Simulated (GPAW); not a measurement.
## Dielectric function and optical constants of AlP

Aim: the dielectric function of AlP, and the optical constants that follow from it. The cell comes from an older database entry, whose edges can differ from later determinations, mostly by under a per cent.

Program: GPAW 26.7.0. Level of theory: DFT, PBE, plane-wave PAW (GPAW data sets), scalar-relativistic, RPA, optical limit. Results are calculated unless marked as measured.

The database entry behind the starting cell differs from later determinations by our own check (0.1 to 0.3 % short, probably kX units), so it need not match the best structure at ambient conditions.

### Step 1. The structure

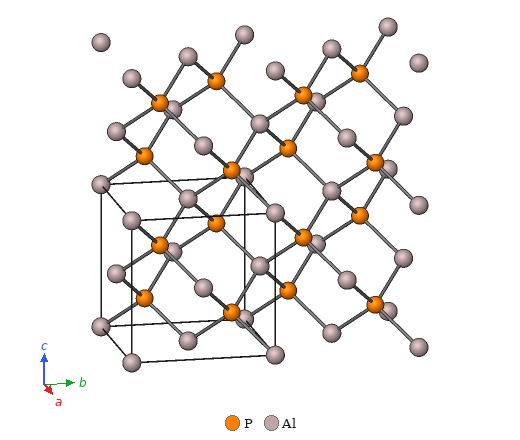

Start, viewed slightly off an axis; phosphorus orange, aluminium light grey. 1×2×2 cells are drawn. This picture shows the conventional cell, with its axes. Bonds to atoms that aren't drawn are left out. Some periodic images of atoms are drawn too.

### Step 2. Ground state

The self-consistent density comes first; it also tells whether there is a gap, which decides the occupations and the need for a Drude term.

This step: DFT, PBE, plane-wave PAW (GPAW data sets), scalar-relativistic, ground state (GPAW 26.7.0).

gs.py

```python
from ase import Atoms
from ase.dft.bandgap import bandgap
from gpaw import GPAW, PW, FermiDirac

atoms = Atoms(['P', 'Al'],
              cell=[[0.000000000000, 2.725500000000, 2.725500000000],
                    [2.725500000000, 0.000000000000, 2.725500000000],
                    [2.725500000000, 2.725500000000, 0.000000000000]],
              scaled_positions=[[0.750000000000, 0.750000000000, 0.750000000000],
                                [0.000000000000, 0.000000000000, 0.000000000000]],
              pbc=[True, True, True])
atoms.calc = GPAW(mode=PW(550), xc='PBE', kpts={'size': (8, 8, 8), 'gamma': True},
                  occupations=FermiDirac(0.05), maxiter=150, txt='gs.txt')
print('energy (eV)', atoms.get_potential_energy())
print('Fermi level (eV)', atoms.calc.get_fermi_level())
print('valence electrons', atoms.calc.get_number_of_electrons())
print('gap (eV)', bandgap(atoms.calc, output=None)[0])
print('direct gap (eV)', bandgap(atoms.calc, direct=True, output=None)[0])
atoms.calc.write('gs.gpw')
```

Run with:

```sh
> OMP_NUM_THREADS=1 python gs.py
```

Numbers of over 12 decimals in the logs are rounded to 6 here.

The log of the run:

```text
__  _  _
 | _ |_)|_||  |
 |__||  | ||/\| - 26.7.0

Versions:
  Python: 3.12.14
  ASE:    3.29.0
  Numpy:  2.5.5
  Scipy:  1.18.1
  Libxc:  7.0.0

Input parameters:
  mode=PW(ecut=550.0),
  kpts=MonkhorstPack(size=(8, 8, 8), gamma=True),
  maxiter=150,
  occupations=Occupations(name='fermi-dirac', width=0.05, fixmagmom=False),
  xc=XC(name='PBE')

Diagonalizing LCAO Hamiltonian
Converting LCAO to pw mode

                    P

       Al

Atoms  # Å, Bohr magnetons
|   | symbol |        x |        y |        z |    initial magnetic moments |
| 0 |      P | 4.088250 | 4.088250 | 4.088250 | ( 0.0000,  0.0000,  0.0000) |
| 1 |     Al | 0.000000 | 0.000000 | 0.000000 | ( 0.0000,  0.0000,  0.0000) |

Unit cell  # Å
| periodic |        x |        y |        z |  lengths |    angles |
|      yes | 0.000000 | 2.725500 | 2.725500 | 3.854439 | 60.000000 |
|      yes | 2.725500 | 0.000000 | 2.725500 | 3.854439 | 60.000000 |
|      yes | 2.725500 | 2.725500 | 0.000000 | 3.854439 | 60.000000 |

Number of symmetries: 24
Symmetry operations  # r_c * U_cc + t_c -> r_c
|    | kind |            matrix            |
|  0 |  E   |  1, 0, 0,  0, 1, 0,  0, 0, 1 |
|  1 |  σ   |  1, 0, 0,  0, 0, 1,  0, 1, 0 |
|  2 |  σ   |  1, 0,-1,  0, 1,-1,  0, 0,-1 |
|  3 |  C3  |  1, 0,-1,  0, 0,-1,  0, 1,-1 |
|  4 |  C3  |  1,-1, 0,  0,-1, 1,  0,-1, 0 |
|  5 |  σ   |  1,-1, 0,  0,-1, 0,  0,-1, 1 |
|  6 |  σ   |  0, 1, 0,  1, 0, 0,  0, 0, 1 |
|  7 |  C3  |  0, 1, 0,  0, 0, 1,  1, 0, 0 |
|  8 |  C2  |  0, 1,-1,  1, 0,-1,  0, 0,-1 |
|  9 |  S4  |  0, 1,-1,  0, 0,-1,  1, 0,-1 |
| 10 |  C3  |  0, 0, 1,  1, 0, 0,  0, 1, 0 |
| 11 |  σ   |  0, 0, 1,  0, 1, 0,  1, 0, 0 |
| 12 |  S4  |  0, 0,-1,  1, 0,-1,  0, 1,-1 |
| 13 |  C3  |  0, 0,-1,  0, 1,-1,  1, 0,-1 |
| 14 |  S4  |  0,-1, 1,  1,-1, 0,  0,-1, 0 |
| 15 |  C2  |  0,-1, 1,  0,-1, 0,  1,-1, 0 |
| 16 |  C3  |  0,-1, 0,  1,-1, 0,  0,-1, 1 |
| 17 |  S4  |  0,-1, 0,  0,-1, 1,  1,-1, 0 |
| 18 |  S4  | -1, 1, 0, -1, 0, 1, -1, 0, 0 |
| 19 |  C3  | -1, 1, 0, -1, 0, 0, -1, 0, 1 |
| 20 |  C3  | -1, 0, 1, -1, 1, 0, -1, 0, 0 |
| 21 |  S4  | -1, 0, 1, -1, 0, 0, -1, 1, 0 |
| 22 |  σ   | -1, 0, 0, -1, 1, 0, -1, 0, 1 |
| 23 |  C2  | -1, 0, 0, -1, 0, 1, -1, 1, 0 |

BZ-sampling:
  Number of BZ points: 512
  Number of IBZ points: 29

  Monkhorst-Pack size: [8, 8, 8]
  Monkhorst-Pack shift: [0.0625, 0.0625, 0.0625]

K-points  # in reciprocal-cell coordinates
|     |                                coordinates |     weight |
|   0 | (  0.00000000,   0.00000000,   0.00000000) | 0.00195312 |
|   1 | (  0.12500000,   0.12500000,   0.00000000) | 0.01171875 |
|   2 | (  0.12500000,   0.12500000,   0.12500000) | 0.01562500 |
|   3 | (  0.25000000,   0.12500000,   0.12500000) | 0.02343750 |
|   4 | (  0.25000000,   0.25000000,   0.00000000) | 0.01171875 |
|   5 | (  0.25000000,   0.25000000,   0.12500000) | 0.04687500 |
|   6 | (  0.25000000,   0.25000000,   0.25000000) | 0.01562500 |
|   7 | (  0.37500000,   0.25000000,  -0.37500000) | 0.04687500 |
|   8 | (  0.37500000,   0.25000000,   0.12500000) | 0.04687500 |
|   9 | (  0.37500000,   0.25000000,   0.25000000) | 0.04687500 |
| ... |                                            |            |
|  28 | (  0.50000000,   0.50000000,   0.50000000) | 0.00781250 |

Plane wave coefficients: 1243
Cutoff: 550.0 eV

Spin-components: 1 (collinear spins)
Bands:           8
Projectors:      10
Spin-degeneracy: 2
Datatype:        complex128

Parallelization:
  kpt:    1
  domain: 1
  band:   1

Density:
  Valence electrons: 8.0
  Components: 1
  Grid points: [21 21 21]
  Charge: 0.0  # |e|

Potential:
  Grid points: [21 21 21]

species:
  P:
    name:    Phosphorus
    id:
    Z:       15.0
    valence: 5
    core:    10
    charge:  0.0  # [|e|]
    compensation charges:
      type: gauss
      rc: 0.30  # [Å]
      lmax: 2
    cutoffs:
      filter: 1.69  # [Å]
      core: 1.81  # [Å]
    projectors
    | kind |    occ | energy [eV] | rcut [Å] |
    |   3s |  2.000 |     -13.968 |    0.953 |
    |   3p |  3.000 |      -5.506 |    0.953 |
    |    s |        |      13.244 |    0.953 |
    |    p |        |      21.705 |    0.953 |
    |    d |        |       0.000 |    0.953 |

    Using partial waves for P as LCAO basis

  Al:
    name:    Aluminium
    id:
    Z:       13.0
    valence: 3
    core:    10
    charge:  0.0  # [|e|]
    compensation charges:
      type: gauss
      rc: 0.34  # [Å]
      lmax: 2
    cutoffs:
      filter: 1.91  # [Å]
      core: 2.36  # [Å]
    projectors
    | kind |    occ | energy [eV] | rcut [Å] |
    |   3s |  2.000 |      -7.753 |    1.085 |
    |   3p |  1.000 |      -2.712 |    1.085 |
    |    s |        |      19.459 |    1.085 |
    |    p |        |      24.499 |    1.085 |
    |    d |        |       0.000 |    1.085 |

    Using partial waves for Al as LCAO basis

Reference energy: -15906.336924  # eV

eigensolver:
  PPCG
  Converge bands: occupied
  niter=2

density mixing:
  MSR1-Mixer
  Pratt-step length: 0.05
  Maximum mixing coefficient: 0.75
  Old densities: 10
  SVD Regularization: 0.005
  Good broyden scale: 1.0
  Trust region scale: 1.0
  Backstep threshold: 4.0
  History deletion threshold: 6.0
  Fourier metric: weight=20.0, sigma=0.015

occupation numbers:
  Fermi-Dirac:
    width: 0.0500  # eV

poisson solver:
  ecut: 4400.0  # eV

xc functional:
  name: PBE with 2 nearest neighbor stencil

convergence criteria:
- Maximum [total energy] change in last 3 cyles: 0.0005 eV / valence electron
- Maximum integral of absolute [dens]ity change: 0.0001 electrons / valence electron
- Maximum integral of absolute [eigenst]ate change: 4e-08 eV^2 / valence electron
maximum number of iterations: 150

SCF iterations
|iter     |      energy | eigst |  dens |
|iter:   1||  -10.566458 | -0.22 |       |
|iter:   2||  -10.520852 | -2.24 | -0.78 |
|iter:   3||  -10.323400 | -1.63 | -0.81 |
|iter:   4||  -10.325003 | -3.02 | -1.48 |
|iter:   5||  -10.325345c| -4.23 | -2.04 |
|iter:   6||  -10.325391c| -5.63 | -2.76 |
|iter:   7||  -10.325392c| -7.10 | -3.65 |
|iter:   8||  -10.325392c| -8.32c| -4.21c|

Converged in 8 steps
SCF loop duration: 5.105 s (0.638 s/step)
Energy contributions relative to reference atoms: (reference = -15906.336924)

Energy contributions:
  Kinetic:          15.287919
  Coulomb:         -13.373155
  Zero:             -0.021408
  External:          0.000000
  Xc:              -12.218748
  Entropy:          -0.000000
  Spinorbit:         0.000000
  ----------------------------
  Free energy:     -10.325392
  Extrapolated:    -10.325392

dipole moment: (-6.405846, -6.405846, -6.405846)  # |e|*Ang

Fermi level: 5.090
Eigenvalues  # (at kpt = [0.000, 0.000, 0.000])
| band index |      eig [eV] | occ [0-2] |
|          0 |        -7.239 |     2.000 |
|          1 |         4.297 |     2.000 |
|          2 |         4.297 |     2.000 |
|          3 |         4.297 |     2.000 |
|          4 |         7.640 |     0.000 |
|          5 |         8.861 |     0.000 |
|          6 |         8.861 |     0.000 |
|          7 |         8.861 |     0.000 |

Gap: 1.567 eV
Transition (v -> c):
  (s=0, k=0, n=3, [0.00, 0.00, 0.00]) -> (s=0, k=24, n=4, [0.50, 0.50, 0.00])
Direct/indirect transitions are different
Direct gap: 3.343 eV
Transition at: (s=0, k=0, n=3, [0.00, 0.00, 0.00])

--- standard output ---
energy (eV) -10.325392
Fermi level (eV) 5.090364
valence electrons 8.0
gap (eV) 1.567158
direct gap (eV) 3.343339
```

The job ended after 6.5 s (1 thread of Arm Neoverse V1, shared host; peak memory 0.13 GiB).

Numbers from this step:

* energy: -10.33 eV
* Fermi energy: 5.090 eV
* gap on the k-mesh: 1.567 eV
* direct gap on the mesh: 3.343 eV
* electrons: 8

There is a gap, 1.57 eV on this mesh (points off the mesh can give less), so no carriers' term is needed.

### Step 3. Bands for the response

At the fixed density, many empty bands are solved on the mesh of the response, since the spectrum sums over them.

This step: DFT, PBE, plane-wave PAW (GPAW data sets), scalar-relativistic, bands at fixed density (GPAW 26.7.0).

nscf.py

```python
from ase.dft.bandgap import bandgap
from gpaw import GPAW, FermiDirac

calc = GPAW('gs.gpw').fixed_density(kpts={'size': (11, 11, 11), 'gamma': True}, nbands=34, convergence={'bands': 28},
                                    occupations=FermiDirac(0.001), txt='nscf.txt')
print('gap (eV)', bandgap(calc, output=None)[0])
print('direct gap (eV)', bandgap(calc, direct=True, output=None)[0])
print('top band over the Fermi level (eV)', min(calc.get_eigenvalues(kpt=k)[27] for k in range(len(calc.get_ibz_k_points()))) - calc.get_fermi_level())
calc.write('full.gpw', mode='all')
```

Run with:

```sh
> OMP_NUM_THREADS=1 python nscf.py
```

The log of the run:

```text
Diagonalizing LCAO Hamiltonian
Converting LCAO to pw mode
convergence criteria:
- Maximum integral of absolute [eigenst]ate change: 4e-08 eV^2 / valence electron
maximum number of iterations: 150

SCF iterations
|iter     |      energy | eigst |  dens |
|iter:   1||             | +3.66 |       |
|iter:   2||             | +1.96 |       |
|iter:   3||             | +0.02 |       |
|iter:   4||             | -1.31 |       |
|iter:   5||             | -2.78 |       |
|iter:   6||             | -3.96 |       |
|iter:   7||             | -5.29 |       |
|iter:   8||             | -6.35 |       |
|iter:   9||             | -7.07 |       |
|iter:  10||             | -7.58c|       |
SCF steps: 10
  __  _  _
 | _ |_)|_||  |
 |__||  | ||/\| - 26.7.0

Versions:
  Python: 3.12.14
  ASE:    3.29.0
  Numpy:  2.5.5
  Scipy:  1.18.1
  Libxc:  7.0.0

Input parameters:
  mode=PW(ecut=550.0),
  convergence={'bands': 28},
  gpts=array([21, 21, 21]),
  kpts=MonkhorstPack(size=(11, 11, 11), gamma=True),
  maxiter=150,
  nbands=34,
  occupations=Occupations(name='fermi-dirac', width=0.001, fixmagmom=False),
  parallel={},
  xc=XC(name='PBE')

--- standard output ---
gap (eV) 1.620242
direct gap (eV) 3.343339
top band over the Fermi level (eV) 29.928151
```

Run time: 44 s. Hardware: 1 thread; peak memory 0.18 GiB.

Read-outs, printed or worked out from the files:

```
gap on the k-mesh : 1.620 eV
```

### Step 4. Dielectric function, RPA

Local fields let the induced charge screen the field inside the cell, which as a rule lowers ε, most along directions where the density is uneven.

This step: DFT, PBE, plane-wave PAW (GPAW data sets), scalar-relativistic, RPA, optical limit (GPAW 26.7.0).

df.py

```python
from gpaw.response.df import DielectricFunction

df = DielectricFunction('full.gpw', frequencies={'type': 'nonlinear', 'domega0': 0.03, 'omega2': 8},
                        ecut=50,
                        eta=0.12,
                        nbands=28,
                        txt='df.txt')
for direction in ['x']:
    df.get_dielectric_function(xc='RPA', direction=direction, filename=f'df_{direction}.csv')
```

Run with:

```sh
> OMP_NUM_THREADS=1 python df.py
```

The log of the run:

```text
Using integrator: PointIntegrator
NonLinearFrequencyDescriptor(from 0.000 to 47.973 eV, 460 points)
Nonperiodic BCs:  [False False False]
Using integrator: PointIntegrator
NonLinearFrequencyDescriptor(from 0.000 to 47.973 eV, 460 points)
Nonperiodic BCs:  [False False False]

Calculating chi0 body with:
    Ground state adapter containing:
    Number of spins: 1
    Number of kpoints: 1331
    Number of irreducible kpoints: 56
    Number of completely occupied states: 4
    Number of partially occupied states: 4

    Linear response parametrization:
    q_c: [0.0, 0.0, 0.0]
    Number of frequency points: 460
    Planewave cutoff: 50.0
    Number of bands: 28
    Number of planewaves: 27
    Broadening (eta): 0.12

Integrating chi0 body.

Symmetries of q_c:
    Direct symmetries (Uq -> q): 24
    Indirect symmetries (TUq -> q): 24
In total 48 allowed symmetries.

56 groups of equivalent kpoints. 95.792637% reduction.

Integral kind: spectral function

Calculating chi0 optical extensions with:
    Ground state adapter containing:
    Number of spins: 1
    Number of kpoints: 1331
    Number of irreducible kpoints: 56
    Number of completely occupied states: 4
    Number of partially occupied states: 4

    Linear response parametrization:
    Number of frequency points: 460
    Planewave cutoff: 50.0
    Number of bands: 28
    Number of planewaves: 27
    Broadening (eta): 0.12
Integrating chi0 head and wings.

Symmetries of q_c:
    Direct symmetries (Uq -> q): 24
    Indirect symmetries (TUq -> q): 24
In total 48 allowed symmetries.

56 groups of equivalent kpoints. 95.792637% reduction.

Integral kind: spectral function wings
```

Wall time 5.2 s (1 thread); peak memory 0.21 GiB.

Numbers from this step:

```
electronic dielectric constant ε∞, mean over x, y and z (by symmetry where fewer were run) : 7.627
main peak of Im epsilon, first axis                                                        : 4.522 eV
```

The Im ε, E ∥ x has structure finer than the step of the table below, so its rows give means over 1 eV, whole bins alone (the curve runs from 0 to 14.0 eV). Peaks (eV: height): 4.5: 22.3, 5.7: 15.1.

Values under the direct gap are tails of Lorentzian lines. The Im ε, E ∥ x by photon energy; means over each step:

```tsv
photon energy (eV)	Im ε, E ∥ x
1	0.0737
2	0.213
3	1.06
4	12.9
5	15.7
6	9.46
7	4.82
8	3.60
9	2.28
10	1.66
11	1.11
12	0.788
13	0.536
```

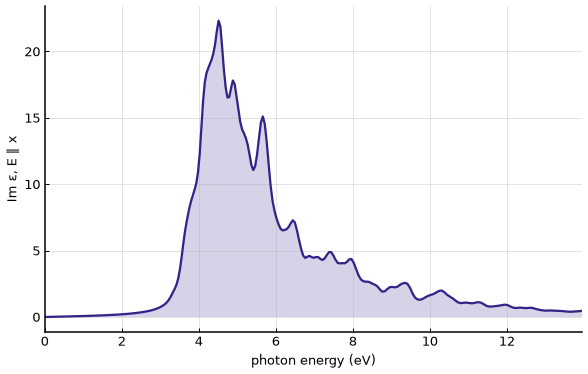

Im ε, E ∥ x against photon energy.

The Re ε, E ∥ x by photon energy:

```tsv
photon energy (eV)	Re ε, E ∥ x
0	7.63
1	7.91
2	8.97
3	12.1
4	18.4
5	-1.19
6	-5.62
7	-2.75
8	-3.19
9	-1.73
10	-1.26
11	-1.30
12	-0.969
13	-0.637
```

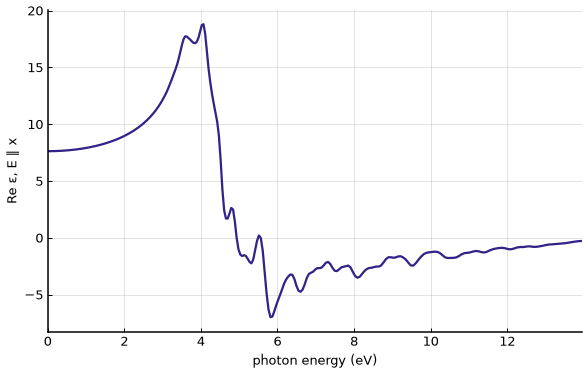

Re ε, E ∥ x against photon energy.

The reflectivity at normal incidence, E ∥ x has structure finer than the step of the table below, so its rows give means over 0.5 eV, whole bins alone (the curve runs from 0 to 14.0 eV). Peaks (eV: height): 5.87: 60.6, 6.66: 57.0, 8.15: 56.6, 9.62: 59.1, 10.74: 56.4, 11.48: 54.9, 12.92: 53.2.

Reflectivity at normal incidence, E ∥ x against photon energy; means over each step:

```tsv
photon energy (eV)	reflectivity at normal incidence, E ∥ x (%)
0.5	22.1
1.0	22.6
1.5	23.5
2.0	25.0
2.5	27.2
3.0	30.9
3.5	37.4
4.0	43.9
4.5	49.9
5.0	50.3
5.5	49.4
6.0	56.9
6.5	52.8
7.0	47.9
7.5	46.2
8.0	51.0
8.5	53.3
9.0	45.2
9.5	51.9
10.0	42.9
10.5	50.1
11.0	50.8
11.5	51.2
12.0	47.9
12.5	48.4
13.0	51.1
13.5	47.0
```

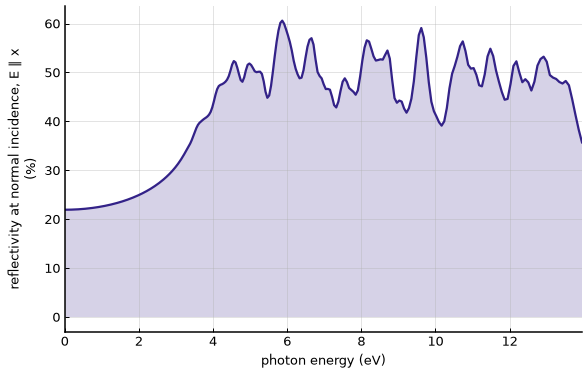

Reflectivity at normal incidence, E ∥ x, plotted against photon energy.

Table of refractive index n and extinction k by photon energy:

```tsv
photon energy (eV)	n	k
0	2.76	0
1	2.81	0.0127
2	2.99	0.0338
3	3.49	0.107
4	4.48	1.28
5	2.74	2.95
6	1.39	2.75
7	1.12	2.00
8	1.02	2.06
9	0.746	1.51
10	0.634	1.29
11	0.436	1.22
12	0.422	1.07
13	0.282	0.846
```

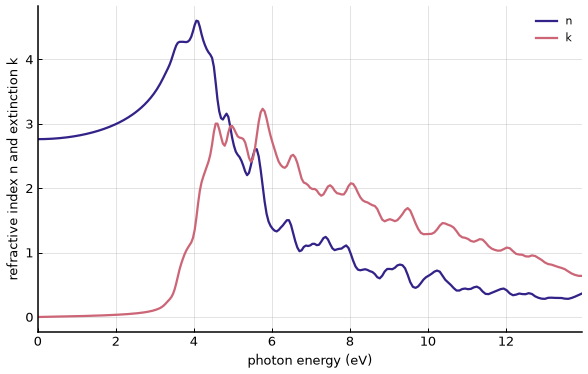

Refractive index n and extinction k, plotted against photon energy.

The Im ε, E ∥ x has structure finer than the step of the table below, so its rows give means over 1 eV, whole bins alone (the curve runs from 0 to 14.0 eV). Peaks (eV: height): without local fields 4.5: 27.8, 5.6: 18.0; with local fields 4.5: 22.3, 5.7: 15.1.

Values under the direct gap are tails of Lorentzian lines. Table of Im ε, E ∥ x by photon energy; means over each step:

```tsv
photon energy (eV)	without local fields	with local fields
1	0.0886	0.0737
2	0.257	0.213
3	1.25	1.06
4	16.1	12.9
5	19.2	15.7
6	10.7	9.46
7	5.16	4.82
8	3.45	3.60
9	2.03	2.28
10	1.35	1.66
11	0.771	1.11
12	0.575	0.788
13	0.375	0.536
```

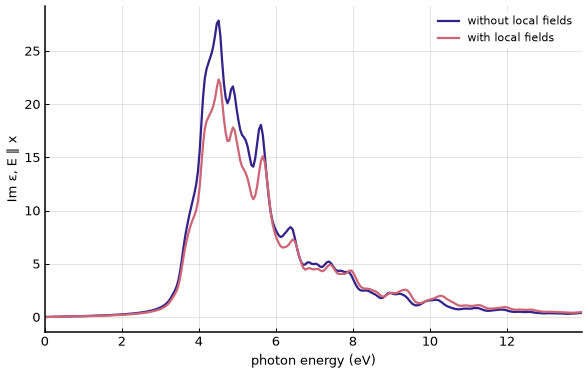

Im ε, E ∥ x against photon energy.

From ε follow the optical constants at some laser and lamp lines:

```tsv
wavelength (nm)	n	k	R (%)	1/α
1550	2.79	0.010	22.4	12 µm
633	2.98	0.032	24.8	1.6 µm
532	3.10	0.046	26.3	914 nm
405	3.54	0.119	31.4	270 nm
365	3.94	0.287	35.7	101 nm
308	4.54	1.358	44.2	18 nm
193	1.50	2.399	50.0	6.4 nm
```

Below the direct gap, k and the depth come from the tails of the Lorentzian lines, not from transitions.

Rows near the edge hang on the gap, which this functional as a rule makes too small, and phonon-assisted absorption is left out.

### Step 5. Results

```json
{
  "electronic dielectric constant ε∞, mean over x, y and z (by symmetry where fewer were run) (RPA)": "7.63",
  "main peak of Im epsilon, first axis": "4.52 eV"
}
```

**Reading.** At this level (PBE, RPA) AlP has ε∞ = 7.63 and n = 2.79 at 1550 nm, and Im ε peaks at 4.5 eV. On the mesh the gap is 1.62 eV and the least direct gap 3.34 eV, so on this mesh the band edges lie at different points. Local fields change the static value along x from 8.66 to 7.63 (-12 %). Distinct maxima of Im ε, read by a parabola through the highest points, lie at 4.52 eV (22), 4.89 eV (18) and 5.66 eV (15). Excitons and phonon-assisted transitions are missing; PBE gaps are as a rule too small, which pulls the onset down and ε∞ up. The sum runs over mesh points, so small or evenly spaced maxima can still be ripples of the mesh.

[Machine, clock and banner lines and Python warnings are left out of the logs.]

[Logs are printed without paths, hosts, clocks, repeated set-up lines and the standing remarks that a program may print on its own settings, such as how far it seeks lower states.]

[Hosts, paths, dates, database ids (printed as entryN), source tags and the programs' standing remarks are cut or masked in the printed files.]
